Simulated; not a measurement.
# ZrCu (Pm-3m): a soft mode frozen in

Which phase does ZrCu (Pm-3m) fall into along its unstable mode, and how much energy does it gain?

Main program and level: unnamed code; DFT PBEsol, scalar-relativistic, plane waves, PAW; PAW set soft_1.

### 1. Starting point

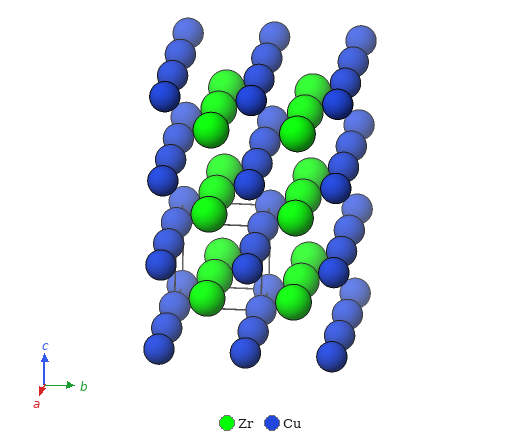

The starting structure, seen slightly off an axis (zirconium green, copper blue). 3×2×3 cells are drawn. Some periodic images of atoms are drawn too.

Structure file:

```cif
data_structure
_symmetry_space_group_name_H-M 'P 1'
_symmetry_Int_Tables_number 1
_cell_length_a 3.2251
_cell_length_b 3.2251
_cell_length_c 3.2251
_cell_angle_alpha 90.000
_cell_angle_beta 90.000
_cell_angle_gamma 90.000
_cell_volume 33.54
loop_
_atom_site_label
_atom_site_type_symbol
_atom_site_fract_x
_atom_site_fract_y
_atom_site_fract_z
_atom_site_occupancy
Zr1 Zr 0.50000 0.50000 0.50000 1
Cu2 Cu 0.00000 0.00000 0.00000 1
```

### 2. Response at finite wavevector

The cell comes from relaxations at this level that are not shown. Stability and thermal properties need the whole zone. Linear response on a 4×4×4 q mesh gives force constants as far as a supercell of that size would.

The input, input.yaml:

```yaml
crystal:
  lattice:
    - [3.2250666623, 0.0, 0.0]
    - [0.0, 3.2250666623, 0.0]
    - [0.0, 0.0, 3.2250666623]
  atoms:
    - { symbol: Zr, position: [0.5, 0.5, 0.5] }
    - { symbol: Cu, position: [0.0, 0.0, 0.0] }
kpoints:
  mp_grid: { grid: [16, 16, 16] }
hamiltonian:
  xc: pbesol
  pseudopotentials: { kind: paw, paw: { folder: soft_1 }, xc_functional: pbe }
scf:
  occupations: { method: methfessel_paxton, width: 0.2 }
output:
  eigenvalues: true
phonons:
  method: dfpt
  qmesh: [4, 4, 4]
  temperatures: { t_max: 1000, t_step: 50 }
  qpath:
    path:
      - [[0.0, 0.0, 0.0], [0.0, 0.5, 0.0], [0.5, 0.5, 0.0], [0.0, 0.0, 0.0], [0.5, 0.5, 0.5], [0.0, 0.5, 0.0]]
      - [[0.5, 0.5, 0.5], [0.5, 0.5, 0.0]]
    npoints: 10
```

Command:

```bash
> dft run input.yaml --threads 4 --pin off --max-ram 10240MiB --backend cpu --events-out ev --progress --plain --runs-dir out
```

Numbers of over 12 decimals in the logs are rounded to 6 here.

Output:

```text
Engine: dft, aarch64-unknown-linux-gnu
Pseudopotentials: kind: paw
Pseudopotential: Zr, paw, valence charge 12, recommended cutoff 420 eV (normal), soft_1/Zr.paw
Pseudopotential: Cu, paw, valence charge 19, recommended cutoff 420 eV (normal), soft_1/Cu.paw
Functional definition: PBEsol
  exchange = pbesol_x
  correlation = pbesol_c
Crystal: 2 atoms, lattice volume = 33.544 Å³
Basis set: ecut = 420 eV, 691 PW (Γ), exchange–correlation on 48×48×48 points (8 copies of the dense FFT grid, shifted against one another)
Bands: 20, of which v1, the nominal top of the filled ones, is band 16 counted from 1 (15 counted from 0)
Symmetry: 48 space group operations
k-points: 165 of 4096
Non-local potential: Zr, projectors of the file, l = 0: 3, l = 1: 2, l = 2: 2, l = 3: 1
Non-local potential: Cu, projectors of the file, l = 0: 3, l = 1: 2, l = 2: 3, l = 3: 1
PAW form: soft (Blöchl's): semilocal exchange-correlation on the pseudo side does not see the compensation charge
PAW frozen core: Zr, regenerated for the run's functional, and the local potential with it (the file was generated under x = pbe(κ = 0.804, μ = 0.219515), c = pbe(β = 0.066725))
PAW frozen core: Cu, regenerated for the run's functional, and the local potential with it (the file was generated under x = pbe(κ = 0.804, μ = 0.219515), c = pbe(β = 0.066725))
PAW one-centre angular grid: Zr, 590 points (default); XC on 64 Gauss nodes
PAW one-centre angular grid: Cu, 590 points (default); XC on 64 Gauss nodes
Initial density: superposition of atomic densities (chi_scale 0.1, normalization cell, long waves kept (reshape's long-wave potential 0.00 eV rms))
Initial wavefunctions: pseudopotential atomic-orbital guess
Functional: x = pbesol(κ = 0.804, μ = 0.123457), c = pbesol(β = 0.046)
SCF iter   1: F=—  HF=-10729.455052 eV  |F-HF|=—  |Δ(HF+E_count)|=         —  Δρ=9.41e-1  dr2=2.43e2  ethr=3.10e-3  ⟨swp⟩=4.2  Hψ=12242  notcnv=0
preconditioner: auto → none  [metal: Δε(μ)=0.003 eV  Ē_g=4.507 eV  σ=0.200 eV  W_gap=0.01  n_scr=6 (ndim 8)  ℏωp=24.8 eV  f_vac=0.000  D(μ)=7.49/eV (n_scr^D=146)  sad-step TF]
SCF iter   2: F=—  HF=-10721.249547 eV  |F-HF|=—  |Δ(HF+E_count)|=    8.21e0  S|Δr|=    0.00e0  Δρ=4.62e-1  dr2=6.39e1  ethr=3.10e-3  ⟨swp⟩=2.0  Hψ=7920  notcnv=0
SCF iter   3: F=—  HF=-10718.285585 eV  |F-HF|=—  |Δ(HF+E_count)|=    2.96e0  S|Δr|=    0.00e0  Δρ=1.54e-1  dr2=6.86e0  ethr=3.10e-3  ⟨swp⟩=2.1  Hψ=6333  notcnv=0
SCF iter   4: F=—  HF=-10717.855690 eV  |F-HF|=—  |Δ(HF+E_count)|=   4.30e-1  S|Δr|=    0.00e0  Δρ=7.00e-2  dr2=1.60e0  ethr=3.10e-3  ⟨swp⟩=1.9  Hψ=5035  notcnv=0
SCF iter   5: F=—  HF=-10717.665877 eV  |F-HF|=—  |Δ(HF+E_count)|=   1.90e-1  S|Δr|=    0.00e0  Δρ=1.54e-2  dr2=4.29e-2  ethr=3.10e-3  ⟨swp⟩=2.2  Hψ=4909  notcnv=0
SCF iter   6: F=—  HF=-10717.670944 eV  |F-HF|=—  |Δ(HF+E_count)|=   5.07e-3  S|Δr|=    0.00e0  Δρ=1.15e-2  dr2=4.41e-2  ethr=1.38e-4  ⟨swp⟩=1.6  Hψ=5256  notcnv=0
SCF iter   7: F=—  HF=-10717.664928 eV  |F-HF|=—  |Δ(HF+E_count)|=   6.02e-3  S|Δr|=    0.00e0  Δρ=1.97e-3  dr2=1.08e-3  ethr=1.38e-4  ⟨swp⟩=1.4  Hψ=3397  notcnv=0
SCF iter   8: F=—  HF=-10717.664839 eV  |F-HF|=—  |Δ(HF+E_count)|=   8.89e-5  S|Δr|=    0.00e0  Δρ=3.81e-4  dr2=3.65e-5  ethr=3.49e-6  ⟨swp⟩=2.2  Hψ=4267  notcnv=0
SCF iter   9: F=—  HF=-10717.664836 eV  |F-HF|=—  |Δ(HF+E_count)|=   3.36e-6  S|Δr|=    0.00e0  Δρ=9.35e-5  dr2=2.72e-6  ethr=1.18e-7  ⟨swp⟩=1.5  Hψ=3525  notcnv=0
SCF iter  10: F=—  HF=-10717.664836 eV  |F-HF|=—  |Δ(HF+E_count)|=   8.83e-8  S|Δr|=    0.00e0  Δρ=4.76e-5  dr2=6.57e-7  ethr=8.78e-9  ⟨swp⟩=1.5  Hψ=3464  notcnv=0
SCF iter  11: F=—  HF=-10717.664836 eV  |F-HF|=—  |Δ(HF+E_count)|=   8.21e-8  S|Δr|=    0.00e0  Δρ=1.75e-6  dr2=7.48e-10  ethr=2.12e-9  ⟨swp⟩=2.1  Hψ=4222  notcnv=0
SCF iter  12: F=-10717.664836 eV  HF=-10717.664836 eV  |F-HF|=1.82e-12  |Δ(HF+E_count)|=  6.18e-11  S|Δr|=    0.00e0  Δρ=2.02e-7  dr2=3.94e-12  ethr=1.00e-12  ⟨swp⟩=4.2  Hψ=16510  notcnv=0
SCF 1 converged in 12 iterations: F = -10717.664836 eV  dr2 = 3.94e-12
  greatest PAW one-centre occupation: 1.000 electrons in one spin orbital (limit 2), on the Cu atom at site 1 (counted from 0), in its partial waves of l = 0
phonons: the bands overlap, so this run is a metal and interpolates without the dipole-dipole term. If the crystal is really an insulator or semiconductor, its LO-TO splitting is missing
NSCF: frozen V_eff on 165 k-points
NSCF: frozen V_eff on 405 k-points
DFPT response loops at q = (0, 0, 0) (fractional): preconditioner auto → Kerker (q_TF=auto, 2.693 Å⁻¹) (partly filled bands, converged f_vac=0.000); β = 1.00, the filter's whole step (`scf.mixing.beta` (0.50) is not read by the response loops under this deck's `scf.mixing.preconditioner`; to damp them name `kerker` or `kerker_dos`, under which they read `scf.mixing.beta`, and type it under 1.00, their step now; both keys bind the ground state too); Broyden in place of MSR1
NSCF: frozen V_eff on 2592 k-points
DFPT response loops at q = (0, 0, 0.25) (fractional): mixed as the last ones told, above
NSCF: frozen V_eff on 1458 k-points
DFPT response loops at q = (0, 0, -0.5) (fractional): mixed as the last ones told, above
NSCF: frozen V_eff on 4608 k-points
DFPT response loops at q = (0, 0.25, 0.25) (fractional): mixed as the last ones told, above
NSCF: frozen V_eff on 2592 k-points
DFPT response loops at q = (0, 0.25, -0.5) (fractional): mixed as the last ones told, above
NSCF: frozen V_eff on 1458 k-points
DFPT response loops at q = (0, -0.5, -0.5) (fractional): mixed as the last ones told, above
NSCF: frozen V_eff on 4352 k-points
DFPT response loops at q = (0.25, 0.25, 0.25) (fractional): mixed as the last ones told, above
NSCF: frozen V_eff on 4608 k-points
DFPT response loops at q = (0.25, 0.25, -0.5) (fractional): mixed as the last ones told, above
NSCF: frozen V_eff on 2592 k-points
DFPT response loops at q = (0.25, -0.5, -0.5) (fractional): mixed as the last ones told, above
NSCF: frozen V_eff on 810 k-points
DFPT response loops at q = (-0.5, -0.5, -0.5) (fractional): mixed as the last ones told, above
SCF converged after 12 iterations
Stability not checked: this state was not tested for a lower state beside it, because cold or Methfessel-Paxton smearing, or corrected tetrahedra, fill the levels in a way that the test cannot read (fill_not_monotonic; see scf.lower_state_search)
Free energy (F): -10717.664836 eV
Harris-Foulkes:  -10717.664836 eV  (|F-HF|=1.82e-12)
Internal energy: -10717.657739 eV  (E = F + TS)
E sigma→0 (E₀):  -10717.663062 eV
Entropy (-TS):   -0.007097 eV (-3.549 meV/atom)
Fermi energy:    15.437585 eV
--- Per-component energies (eV) ---
  E_band       = -469.980379
  E_kinetic    = 580.709891
  E_local      = -5765.898286  (includes V_loc(G=0)·N_el)
  E_nonlocal   = 964.303185
  E_hartree    = 2428.606819
  E_xc         = -223.151149
  E_vxc        = -272.475721  (∫ρ·V_xc dr)
  E_paw        = -4687.486826  (= ΣΔE_a)
  E_vpaw       = -833.834071  (= ΣTr[D̂ρ^β])
  E_aug_tail   = 0.000920  (compensation charges beyond the density's cutoff)
  E_ewald      = -4015.114217
  E_core_change = 0.371924  (= ΣΔE_core)
  E_smearing   = -0.007097  (= −TS)
  E_closure    = 0.000000  (closes the sum)
  Σ components = -10717.664836   (vs F -10717.664836, Δ=0.00e0)
--- Band table (eV; the first three rows and the last of 165) ---
  k-point 0: bands = [... 12 lower, 12.3496, 12.3496, 15.3528, 15.3528, 19.5600, 19.5600, 19.5600, 22.4322]
  k-point 1: bands = [... 12 lower, 12.3470, 12.3549, 15.3359, 15.3715, 19.3100, 19.3100, 19.5549, 22.1729]
  k-point 2: bands = [... 12 lower, 12.3402, 12.3700, 15.2859, 15.4087, 18.7633, 18.7633, 19.5403, 21.5635]
  k-point 164: bands = [... 12 lower, 12.8185, 12.9126, 12.9126, 12.9126, 18.0806, 21.0036, 21.0036, 22.7431]
--- Phonons (Γ-DFPT): 2 representative perturbations + reference (Σ response iterations 7) ---
  ASR residual: 9.765e-5 → 0.000e0 eV/Å²; symmetrization residual: 3.199e-6 eV/Å²
  ASR residual per site (eV/Å²): 8.71e-5 9.76e-5
  Γ frequencies (cm⁻¹): 0.00 0.00 0.00 159.19 159.19 159.19
--- Phonons (arbitrary-q DFPT): 10 irreducible q on the 4×4×4 mesh ---
  q = [0.0000, 0.0000, 0.0000] (star 1, of the zone-centre solve; hermiticity 1.83e-6, symmetrization 7.44e-13): -0.00 -0.00 0.00 159.19 159.19 159.19
  q = [0.0000, 0.0000, 0.2500] (star 6, 4 solved perturbations in 4032 linear systems a pass and spin channel, the states on 1296 of 4096 k-point pairs; hermiticity 1.47e-6, symmetrization 2.12e-13): 60.52 60.52 92.40 151.67 151.67 157.31
  q = [0.0000, 0.0000, -0.5000] (star 3, 4 solved perturbations in 2268 linear systems a pass and spin channel, the states on 729 of 4096 k-point pairs; hermiticity 4.55e-14, symmetrization 7.72e-13): 93.15 118.67 118.67 123.73 123.73 196.88
  q = [0.0000, 0.2500, 0.2500] (star 12, 4 solved perturbations in 7056 linear systems a pass and spin channel, the states on 2304 of 4096 k-point pairs; hermiticity 1.28e-6, symmetrization 8.62e-14): -23.00 74.77 106.67 140.54 154.96 176.79
  q = [0.0000, 0.2500, -0.5000] (star 12, 6 solved perturbations on 1296 of 4096 k-point pairs; hermiticity 1.02e-7, symmetrization 8.90e-14): -51.76 84.45 105.65 122.05 176.26 203.02
  q = [0.0000, -0.5000, -0.5000] (star 3, 4 solved perturbations in 2268 linear systems a pass and spin channel, the states on 729 of 4096 k-point pairs; hermiticity 3.39e-7, symmetrization 3.43e-14): -60.19 -60.19 99.08 113.86 197.71 197.71
  q = [0.2500, 0.2500, 0.2500] (star 8, 2 solved perturbations on 2176 of 4096 k-point pairs; hermiticity 4.90e-7, symmetrization 3.44e-13): 65.94 69.69 69.69 169.55 169.55 169.71
  q = [0.2500, 0.2500, -0.5000] (star 12, 4 solved perturbations in 7056 linear systems a pass and spin channel, the states on 2304 of 4096 k-point pairs; hermiticity 2.06e-7, symmetrization 8.98e-14): -50.82 88.29 116.71 154.37 173.35 201.09
  q = [0.2500, -0.5000, -0.5000] (star 6, 4 solved perturbations in 4032 linear systems a pass and spin channel, the states on 1296 of 4096 k-point pairs; hermiticity 2.12e-7, symmetrization 2.44e-13): 57.29 57.29 117.67 142.33 201.65 201.65
  q = [-0.5000, -0.5000, -0.5000] (star 1, 2 solved perturbations on 405 of 4096 k-point pairs; hermiticity 5.03e-14, symmetrization 1.15e-12): 102.44 102.44 102.44 202.92 202.92 202.92
  sum rule: each row above includes the acoustic sum rule's correction from the zone centre's row sums; it moved no ω² by more than (0.65 cm⁻¹)²
  mesh force constants: q→R imaginary residual 2.21e-18; ASR residual 9.765e-5 → 0.000e0 eV/Å²; symmetrization residual 3.109e-15 eV/Å²
  interpolated dispersion: 62 rows × 6 modes
  density of states and harmonic sums: on the 20×20×20 q-mesh, interpolated from the force constants of a 4×4×4 supercell (no non-analytic term)
  largest difference from the sums on the solved wave vectors: F 6.00e-2 eV, S 7.10e-5 and C_V 1.39e-5 eV/K
  zero-point energy: 0.043169 eV/cell   skipped modes (ω ≤ 0): 159, of them read as no rigid motion or as one in doubt: 156 (5.753e-1 modes/cell left out, lowest -61.82 cm⁻¹)   left out of the sums: 9.59e-2 of the cell's modes: C_V's classical limit lies that fraction below 3 k_B per atom; for a crystal, a wire or a layer, F and S can be off by more, and a phonons.interpolated_qmesh denser along its periods is the remedy for the sampling
```

The job ended after 11 min (4 threads of Arm Neoverse V1, shared host; peak memory 3.8 GiB; 43 min of CPU time).

Reading the cycles: dr2 is the Hartree energy of the density residual (eV), the measure of convergence; HF is the Harris–Foulkes estimate of the energy, which meets the free energy F at convergence.

Numbers from this step:

```
volume per atom                                         : 16.77 Å³
gap on the k-mesh                                       : 0 eV
sum-rule residual before enforcement                    : 9.76e-5 eV/Å²
lowest frequency on the path                            : -61.82 cm⁻¹
point group                                             : m-3m
highest frequency on the path or at a solved wavevector : 203.0 cm⁻¹
highest optical mode at the zone centre (no LO-TO term) : 159.2 cm⁻¹
lowest optical zone-centre mode                         : 159.2 cm⁻¹
lowest mode on the q mesh (acoustic modes at Γ apart)   : -60.19 cm⁻¹
```

Frequencies (cm⁻¹) solved at each irreducible wavevector; negative means imaginary. Frequencies by wavevector, by row:

| q in reciprocal lattice units | star | mode 1 | mode 2 | mode 3 | mode 4 | mode 5 | mode 6 |
| --- | --- | --- | --- | --- | --- | --- | --- |
| 0 0 0 | 1 | 0 | 0 | 0 | 159.2 | 159.2 | 159.2 |
| 0 0 0.25 | 6 | 60.5 | 60.5 | 92.4 | 151.7 | 151.7 | 157.3 |
| 0 0 -0.5 | 3 | 93.2 | 118.7 | 118.7 | 123.7 | 123.7 | 196.9 |
| 0 0.25 0.25 | 12 | -23 | 74.8 | 106.7 | 140.5 | 155 | 176.8 |
| 0 0.25 -0.5 | 12 | -51.8 | 84.5 | 105.7 | 122 | 176.3 | 203 |
| 0 -0.5 -0.5 | 3 | -60.2 | -60.2 | 99.1 | 113.9 | 197.7 | 197.7 |
| 0.25 0.25 0.25 | 8 | 65.9 | 69.7 | 69.7 | 169.6 | 169.6 | 169.7 |
| 0.25 0.25 -0.5 | 12 | -50.8 | 88.3 | 116.7 | 154.4 | 173.3 | 201.1 |
| 0.25 -0.5 -0.5 | 6 | 57.3 | 57.3 | 117.7 | 142.3 | 201.7 | 201.7 |
| -0.5 -0.5 -0.5 | 1 | 102.4 | 102.4 | 102.4 | 202.9 | 202.9 | 202.9 |

Interpolated from a 4×4×4 q mesh. The phonon branches at the labelled points (cm⁻¹):

| point | branch 1 | branch 2 | branch 3 | branch 4 | branch 5 | branch 6 |
| --- | --- | --- | --- | --- | --- | --- |
| Γ | 0 | 0 | 0 | 159 | 159 | 159 |
| X | 93 | 119 | 119 | 124 | 124 | 197 |
| M | -60 | -60 | 99 | 114 | 198 | 198 |
| Γ | 0 | 0 | 0 | 159 | 159 | 159 |
| R | 102 | 102 | 102 | 203 | 203 | 203 |
| X | 93 | 119 | 119 | 124 | 124 | 197 |
| jump to R | 102 | 102 | 102 | 203 | 203 | 203 |
| M | -60 | -60 | 99 | 114 | 198 | 198 |

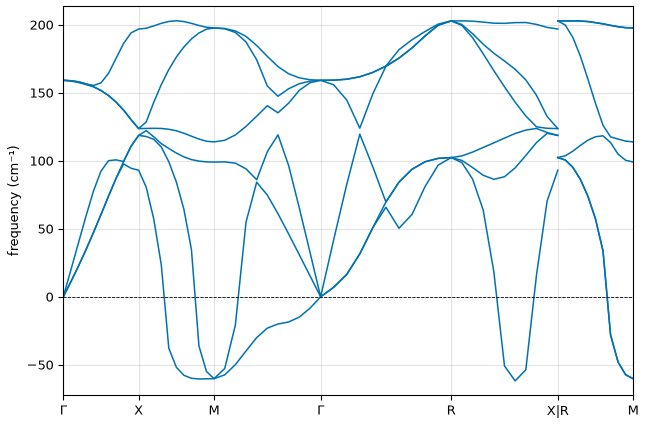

Phonon branches along the path.

Symmetry leaves 10 wavevectors to solve. The lowest mode among them, the acoustic zeros apart, lies at q = (0, -0.5, -0.5) and is imaginary, 60.2i cm⁻¹, so the energy falls along it.

### 3. The mode frozen in, largest atomic shift 0 Å

The mode followed lies at q = (0, -0.5, -0.5) with frequency 60.2i cm⁻¹ and is 2-fold degenerate, the softest among the wavevectors solved. At small amplitude the distorted cell has space group no. 65 by a symmetry search on the positions. The undistorted cell that holds it gives the zero of energy on the same k mesh.

System of this step: ZrCu. It takes space group Pm-3m (No. 221, cubic). Conventional cell: a = 3.225 Å, b = 3.225 Å, c = 3.225 Å, α = 90.00°, β = 90.00°, γ = 90.00°. Nearest to Zr lie 8 Cu at 2.79 Å. Cu has 8 Zr at 2.79 Å nearest. Farther neighbours are not listed.

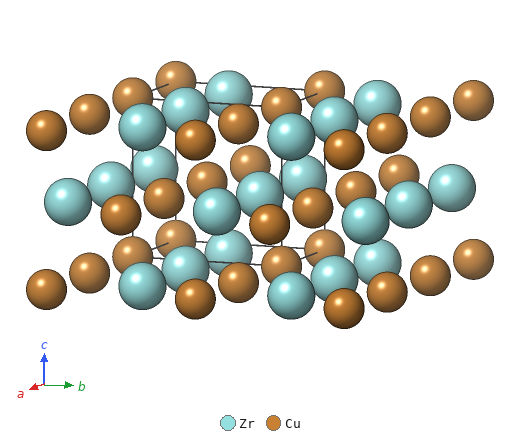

The cell of this step (zirconium light teal, copper orange). 3×2×1 cells are drawn. Some periodic images of atoms are drawn too.

input.yaml, the sections that differ from step 2:

```yaml
crystal:
  lattice:
    - [-3.2250666623, 0.0, 0.0]
    - [0.0, -3.2250666623, -3.2250666623]
    - [0.0, -3.2250666623, 3.2250666623]
  atoms:
    - { symbol: Zr, position: [0.5, 0.0, 0.5] }
    - { symbol: Zr, position: [0.5, 0.5, 0.0] }
    - { symbol: Cu, position: [0.0, 0.5, 0.5] }
    - { symbol: Cu, position: [0.0, 0.0, 0.0] }
kpoints:
  mp_grid: { grid: [14, 10, 10] }
output:
  forces: true
  stress: true
  eigenvalues: true
# hamiltonian, scf: as in step 2
# phonons: removed
```

Output:

```text
[...]
Crystal: 4 atoms, lattice volume = 67.088 Å³
Basis set: ecut = 420 eV, 1347 PW (Γ), exchange–correlation on 48×64×64 points (8 copies of the dense FFT grid, shifted against one another)
Bands: 38, of which v1, the nominal top of the filled ones, is band 31 counted from 1 (30 counted from 0)
Symmetry: 32 space group operations
[...]
k-points: 168 of 1400
[...]
k-point 0: bands = [... 27 lower, 13.3298, 15.3530, 15.3531, 15.9550, 16.0895, 16.0895, 18.3246, 18.3246, ... 3 higher]
  k-point 1: bands = [... 27 lower, 13.2823, 15.3437, 15.3669, 15.4557, 16.0758, 16.4217, 18.2419, 18.3456, ... 3 higher]
  k-point 2: bands = [... 27 lower, 13.1062, 14.9337, 15.3208, 15.4093, 16.0302, 16.5568, 18.0346, 18.4086, ... 3 higher]
  k-point 167: bands = [... 27 lower, 13.3301, 15.9538, 15.9538, 16.0872, 16.0872, 16.0900, 16.0900, 18.3238, ... 3 higher]
[key lines of the parts left out:]
SCF converged after 11 iterations
Free energy (F): -21435.331923 eV
Fermi energy:    15.437514 eV
P = ⅓ Tr σ = -0.0209 GPa (-0.209 kbar)
```

Elapsed: 6.8 s, on 4 threads; peak memory 0.63 GiB.

This step gave:

| Quantity | Value |
| --- | --- |
| pressure | -0.02090 GPa |
| energy from the undistorted cell | 0 meV/atom |

The run ends at a pressure of -0.02 GPa.

### 4. The mode frozen in, largest atomic shift 0.22 Å

The atoms are moved along the unstable eigenvector, the largest shift by 0.22 Å, with the cell fixed.

input.yaml, the sections that differ from step 3:

```yaml
crystal:
  lattice:
    - [-3.2250666623, 0.0, 0.0]
    - [0.0, -3.2250666623, -3.2250666623]
    - [0.0, -3.2250666623, 3.2250666623]
  atoms:
    - { symbol: Zr, position: [0.5, -0.0123136497, 0.4876863503] }
    - { symbol: Zr, position: [0.5, 0.5123136497, 0.0123136497] }
    - { symbol: Cu, position: [0.0, 0.4658921779, 0.5341078221] }
    - { symbol: Cu, position: [0.0, 0.0341078221, -0.0341078221] }
# kpoints, hamiltonian, scf, output: as in step 3
```

Output:

```text
[...]
Crystal: 4 atoms, lattice volume = 67.088 Å³
Basis set: ecut = 420 eV, 1347 PW (Γ), exchange–correlation on 48×64×64 points (8 copies of the dense FFT grid, shifted against one another)
Bands: 38, of which v1, the nominal top of the filled ones, is band 31 counted from 1 (30 counted from 0)
Symmetry: 8 space group operations
[...]
k-points: 248 of 1400
[...]
k-point 0: bands = [... 27 lower, 13.2956, 15.1226, 15.3268, 15.8819, 16.1106, 16.1436, 18.1878, 18.3169, ... 3 higher]
  k-point 1: bands = [... 27 lower, 13.2554, 15.0908, 15.3030, 15.5097, 16.1125, 16.3920, 18.1440, 18.3042, ... 3 higher]
  k-point 2: bands = [... 27 lower, 13.1023, 14.7918, 15.2438, 15.3863, 16.0662, 16.5029, 17.9757, 18.3399, ... 3 higher]
  k-point 247: bands = [... 27 lower, 13.3176, 15.4722, 15.8772, 15.9453, 16.0916, 16.1617, 16.4879, 18.1534, ... 3 higher]
[key lines of the parts left out:]
SCF converged after 12 iterations
Free energy (F): -21435.345317 eV
Fermi energy:    15.423968 eV
P = ⅓ Tr σ = -0.0742 GPa (-0.742 kbar)
```

Elapsed: 11 s, on 4 threads; peak memory 0.74 GiB.

This step gave:

- pressure: -0.07417 GPa
- energy from the undistorted cell: -3.598 meV/atom

The energy, extrapolated to zero smearing, is -3.60 meV/atom against the undistorted cell.

The run ends at a pressure of -0.07 GPa, with forces up to 0.12 eV/Å.

[end of part 1 of 3]

[Logs are printed without paths, hosts, clocks, repeated set-up lines and the standing remarks that a program may print on its own settings, such as how far it seeks lower states.]

[Hosts, paths, dates, database ids (printed as entryN), source tags and the programs' standing remarks are cut or masked in the printed files.]
